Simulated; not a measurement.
# Structure of LaTaO₄

LaTaO₄, monoclinic, space group P2₁/c (No. 14), with a = 7.625 Å, b = 5.530 Å, c = 7.785 Å and β = 101.1°. Cell and atoms were relaxed with PBEsol.

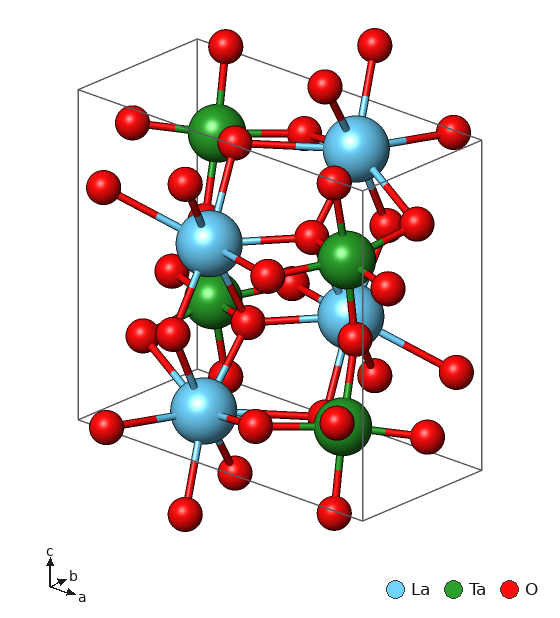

The frame is the conventional cell. Atoms beyond the cell are drawn where they complete the neighbours of those inside.

**How many O atoms surround each La, and how far away?** Eight O, 2.35–2.78 Å away.

**By how many O atoms is Ta surrounded, and in which shape?** Six O, at the corners of a distorted octahedron, 1.92–2.04 Å away.

The structure is taken as given: this run doesn't tell whether it is the form that the compound takes at room conditions.

Run time: 4.9 min on 4 threads of Arm Neoverse V1, shared host (cell relaxation, PBEsol, LaTaO4, 24 atoms, k-mesh 4×5×4, cutoff 420 eV).
